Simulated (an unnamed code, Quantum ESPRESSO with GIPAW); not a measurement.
# BeS: NMR parameters from first principles

Wanted: NMR shieldings for each site of BeS.

Method: DFT, PBE, plane-wave PAW (pslibrary 1.0.0 recipes), scalar-relativistic, GIPAW; a patched development version of the program, in Quantum ESPRESSO with GIPAW 8.0dev (patched build).

### Step 1. Set-up

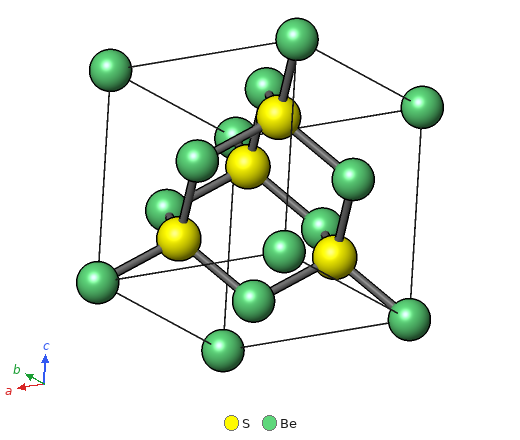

Start, viewed from a free direction; sulfur yellow, beryllium green. This picture shows the conventional cell, with its axes. Bonds to atoms that aren't drawn are left out. Some periodic images of atoms are drawn too.

The cell is an entry of the Crystallography Open Database; it need not be the form that is stable at ambient conditions.

A relaxation of the atoms beforehand (unnamed code) moved none by more than 0.003 Å.

### Step 2. The SCF step

The shielding is a linear response of the occupied states, which this run provides. It is converged far beyond what an energy needs, since the response uses the wavefunctions themselves. No empty states are asked for: the response is solved without them. The mesh has a spacing of 0.29 Å⁻¹ at most. The PAW files were made with ld1.x from the pslibrary 1.0.0 recipes, with GIPAW reconstruction switched on.

Contents of scf.in:

```
&control
  calculation = 'scf'
  prefix = 'x'
  outdir = './tmp/'
  pseudo_dir = './'
/
&system
  ibrav = 0
  nat = 2
  ntyp = 2
  ecutwfc = 55
  ecutrho = 330
  nbnd = 4
/
&electrons
  conv_thr = 1.0d-10
  mixing_beta = 0.7
  electron_maxstep = 100
/
ATOMIC_SPECIES
  S 32.060 S.pbe-n-kjpaw_psl.1.0.0-gipaw.UPF
  Be 9.012 Be.pbe-n-kjpaw_psl.1.0.0-gipaw.UPF
CELL_PARAMETERS angstrom
  0.00000000 2.42500000 2.42500000
  2.42500000 0.00000000 2.42500000
  2.42500000 2.42500000 0.00000000
ATOMIC_POSITIONS crystal
  S 0.75000000 0.75000000 0.75000000
  Be 0.00000000 0.00000000 0.00000000
K_POINTS automatic
  8 8 8 0 0 0
```

Launch:

```bash
mpirun -np 2 pw.x -nk 2 -in scf.in > scf.out
```

Output:

```text
[...]
as large as its charge; the limit is 4.5
     Functions over the limit replaced by smooth ones with the moment of the charge, as mend_augmentation asks: 1
     This moves results (see INPUT_PW). Waves and levels in the save fit builds from 8.0dev_s219 on
     using ibrav=0 with symmetry is DISCOURAGED, use correct ibrav instead

     bravais-lattice index     =            0
     lattice parameter (alat)  =       6.4808  a.u.
     unit-cell volume          =     192.4695 (a.u.)^3
     number of atoms/cell      =            2
     number of atomic types    =            2
     number of electrons       =         8.00
     number of Kohn-Sham states=            4
     kinetic-energy cutoff     =      55.0000  Ry
     charge density cutoff     =     330.0000  Ry
     scf convergence threshold =      1.0E-10
     mixing beta               =       0.7000
     number of iterations used =            8  plain     mixing
     Exchange-correlation= SLA-PW-PBX-PBC
                           (   1   4   3   4   0   0   0)
[...]
S                 6.00    32.06000     S ( 1.00)
     Be                2.00     9.01200     Be( 1.00)

     24 Sym. Ops. (no inversion) found
[...]
number of k points=    29
[...]
Dense  grid:    19579 G-vectors     FFT dimensions: (  40,  40,  40)

     Smooth grid:    10777 G-vectors     FFT dimensions: (  32,  32,  32)

     Initial potential from superposition of free atoms

     starting charge       7.9998, renormalised to       8.0000
     Starting wfcs are    8 randomized atomic wfcs

     Self-consistent Calculation

     iteration #  1     ecut=    55.00 Ry     beta= 0.70
     Davidson diagonalization with overlap
     ethr =  1.00E-02,  avg # of iterations =  1.1

     Threshold (ethr) on eigenvalues was too large:
     Diagonalizing with lowered threshold

     Davidson diagonalization with overlap
     ethr =  4.30E-04,  avg # of iterations =  3.8

     total energy              =     -73.25972349 Ry
     estimated scf accuracy    <       0.04203771 Ry

     iteration #  2     ecut=    55.00 Ry     beta= 0.70
     Davidson diagonalization with overlap
     ethr =  5.25E-04,  avg # of iterations =  2.0

     total energy              =     -73.26542675 Ry
     estimated scf accuracy    <       0.00235414 Ry

     iteration #  3     ecut=    55.00 Ry     beta= 0.70
[...]
total energy              =     -73.26714711 Ry
     estimated scf accuracy    <       0.00096274 Ry

[...]
total energy              =     -73.26708753 Ry
[...]
iteration # 22     ecut=    55.00 Ry     beta= 0.70
     Davidson diagonalization with overlap
     ethr =  1.22E-11,  avg # of iterations = 10.0

     total energy              =     -73.26708754 Ry
     estimated scf accuracy    <          8.3E-10 Ry

     iteration # 23     ecut=    55.00 Ry     beta= 0.70
     Davidson diagonalization with overlap
     ethr =  1.04E-11,  avg # of iterations =  4.0

     End of self-consistent calculation
     [one-electron energies left out]

!    total energy              =     -73.26708754 Ry
     total all-electron energy =      -828.090159 Ry
     estimated scf accuracy    <          2.9E-11 Ry

     The total energy is the sum of the following terms:
     one-electron contribution =       3.34183266 Ry
     hartree contribution      =       2.60724634 Ry
     xc contribution           =      -6.77570563 Ry
     ewald contribution        =     -22.10989088 Ry
     one-center paw contrib.   =     -50.33057004 Ry

     convergence has been achieved in  23 iterations
[...]
JOB DONE.
```

The job ended after 8.4 s (2 MPI ranks of Arm Neoverse V2, shared host; peak memory 0.26 GiB).

It converged in 23 cycles to an estimated accuracy of 3e-11 Ry, on 29 irreducible k-points.

### Step 3. Shieldings

The job finds the current that a weak uniform field induces (applied as a long wave, q_gipaw) and the field that this current makes at each nucleus. On atoms with p or d valence electrons much of the paramagnetic part arises close to the nucleus, where the PAW partial waves rebuild the true states. pawproj makes the reconstruction use the PAW data sets' own projectors.

Contents of nmr.in:

```
&inputgipaw
  job = 'nmr'
  prefix = 'x'
  tmp_dir = './tmp/'
  restart_mode = 'from_scratch'
  verbosity = 'low'
  q_gipaw = 0.01
  spline_ps = .true.
  conv_threshold = 1.0d-14
  use_nmr_macroscopic_shape = .true.
  pawproj(1) = .true.
  pawproj(2) = .true.
/
```

Launch:

```bash
mpirun -np 2 gipaw.x -in nmr.in > nmr.out
```

Output:

```text
[banner, memory and clock lines left out]
[a note of our patched build left out]

     Parallelizing q-star over 1 images

     IMPORTANT: XC functional enforced from input :
     Exchange-correlation= PBE
                           (   1   4   3   4   0   0   0)
     Any further DFT definition will be discarded
     Please, verify this is what you really want

     In Be.pbe-n-kjpaw_psl.1.0.0-gipaw.UPF the largest augmentation function (projectors 2 and 4, L = 1) is 6.4 times
     as large as its charge; the limit is 4.5
     Functions over the limit replaced by smooth ones with the moment of the charge, as in the saved run: 1
[...]
alpha_pv=     27.3887 eV

     spline_ps is .false., expect some extrapolation errors

     q-space interpolation up to    66.00 Rydberg

     GIPAW job: nmr
     NMR macroscopic correction: yes
             0.6667          0.0000          0.0000
             0.0000          0.6667          0.0000
             0.0000          0.0000          0.6667
[...]
Computing the magnetic susceptibility     isolve=0    ethr=  0.1000E-13
     Starting from scratch
     k-point #    1 of    29      pool #  1    cpu time:       0.7
[...]
End of magnetic susceptibility calculation

     f-sum rule (1st term):
            -8.5127         -0.0000          0.0000
            -0.0000         -8.5127          0.0000
             0.0000         -0.0000         -8.5127

     f-sum rule (2nd term):
            -0.1161         -0.0000         -0.0000
             0.0000         -0.1161         -0.0000
             0.0000         -0.0000         -0.1161

     f-sum rule (should be    -8.6206):
            -8.6289         -0.0000          0.0000
            -0.0000         -8.6289          0.0000
             0.0000         -0.0000         -8.6289

[... susceptibilities left out ...]
     Contributions to the NMR chemical shifts: -------------------------------

     Macroscopic shape contribution in ppm:                   12.25
            12.2463         -0.0000         -0.0000
             0.0000         12.2463         -0.0000
            -0.0000          0.0000         12.2463

     Core contribution in ppm:

     Atom  1  S   pos: (  1.060660  1.060660  1.060660)  core sigma:         979.79
     Atom  2  Be  pos: (  0.000000  0.000000  0.000000)  core sigma:         130.01

     Bare contribution in ppm:

     Atom  1  S   pos: (  1.060660  1.060660  1.060660)  bare sigma:          38.49
[...]
Atom  2  Be  pos: (  0.000000  0.000000  0.000000)  bare sigma:         -28.07
[...]
Diamagnetic contribution in ppm:

     Atom  1  S   pos: (  1.060660  1.060660  1.060660)  dia sigma:          -5.19
[...]
Atom  2  Be  pos: (  0.000000  0.000000  0.000000)  dia sigma:           0.95
[...]
Paramagnetic contribution in ppm:

     Atom  1  S   pos: (  1.060660  1.060660  1.060660)  para sigma:        -453.06
[...]
Atom  2  Be  pos: (  0.000000  0.000000  0.000000)  para sigma:         -12.91
[...]
Paramagnetic US occ-occ contribution in ppm:

     Atom  1  S   pos: (  1.060660  1.060660  1.060660)  para_oo sigma:          -1.65
[...]
Atom  2  Be  pos: (  0.000000  0.000000  0.000000)  para_oo sigma:          -0.05
[...]
Paramagnetic US L_R Q_R contribution in ppm:

     Atom  1  S   pos: (  1.060660  1.060660  1.060660)  para_lq sigma:         111.25
[...]
Atom  2  Be  pos: (  0.000000  0.000000  0.000000)  para_lq sigma:          -2.46
[...]
Total NMR chemical shifts in ppm: ---------------------------------------
     (adopting the Simpson convention for anisotropy and asymmetry)-----------

     Atom  1  S   pos: (  1.060660  1.060660  1.060660)  Total sigma:         681.89
           681.8885          0.0000          0.0000
             0.0000        681.8885         -0.0000
             0.0000         -0.0000        681.8885

     S       1    anisotropy:      0.00    eta:    0.0000
[...]
Atom  2  Be  pos: (  0.000000  0.000000  0.000000)  Total sigma:          99.72
            99.7159         -0.0000          0.0000
             0.0000         99.7159         -0.0000
             0.0000         -0.0000         99.7159

     Be      2    anisotropy:      0.00    eta:    0.0000
[...]
```

Elapsed: 22 s, on 2 MPI ranks; peak memory 0.15 GiB.

The f-sum rule is met to 0.0083 of 8.6 (0.10 %). Converged shieldings require that this miss be small, but a small miss does not prove them. This build smooths some augmentation functions of the files as it reads them, which, it says, moves results; by how much was not measured here.

From the symmetric part of each tensor, with principal values σ11 ≤ σ22 ≤ σ33: σ_iso is their mean, the span is σ33 − σ11 and the skew 3(σ_iso − σ22)/span. (gipaw.x prints an anisotropy in another convention.)

```tsv
site	atom no.	atoms in cell	σ_iso (ppm)	span (ppm)	skew
S	1	1	669.6	0.0	-
Be	2	1	87.47	0.00	-
```

The printed totals hold a macroscopic shape term of 12.2 ppm, which is taken off the shieldings here and below (some reference lines add a sphere's term back, as they say). It is the term of a spherical sample, from the valence susceptibility, a rough estimate, since the susceptibility converges slowly and lacks part of the PAW terms. Differences within the crystal don't depend on it, but shieldings of different compounds can't be compared to better than a few ppm without it.

S and Be sit on cubic site symmetry, where the tensor must be isotropic.

The quadrupolar nuclei (33S and 9Be) sit on sites where the field gradient vanishes by symmetry, so they have no quadrupolar coupling.

### Step 4. From shieldings to shifts

Covalently bonded atoms count as neighbours within 1.18 times the sum of their radii. Otherwise a cation's neighbours lie within 1.2 times its shortest bond (1.3 for large cations, each anion's radius taken off where they differ), and an anion's are the cations that count it.

```tsv
site	atom no.	atoms in cell	surroundings	bonds (Å)	σ_iso (ppm)
S	1	1	bound to Be4	2.100	669.6
Be	2	1	BeS4	2.100	87.47
```

### Step 5. Summary of results

* 33S shielding without shape term: 669.6 ppm
* 9Be shielding without shape term: 87.47 ppm

33S has one site (bound to Be4), with isotropic shielding 669.6 ppm (shape term left out). A shift needs a reference, δ = σ_ref − σ, fixed on measured compounds; for 33S of this kind at this level too few were at hand, or they scattered too widely about a line, so none is given. No sound run at another cutoff or mesh is at hand, so convergence rests on the f-sum rule and on experience with these files. This build of gipaw.x prints that it is not audited and that its numbers are no references by themselves. It also reports spline_ps as false although the input sets it; why was not traced.

[Banner, clock, file and message-heading lines were taken out of the pw.x and gipaw.x logs.]

[Logs are printed without paths, hosts, clocks, repeated set-up lines and the standing remarks that a program may print on its own settings, such as how far it seeks lower states.]

[Hosts, paths, dates, database ids (printed as entryN), source tags and the programs' standing remarks are cut or masked in the printed files.]

[Where no reference line passes its bar on scatter, no shift is given, so a measured shift of this compound may stand uncompared.]
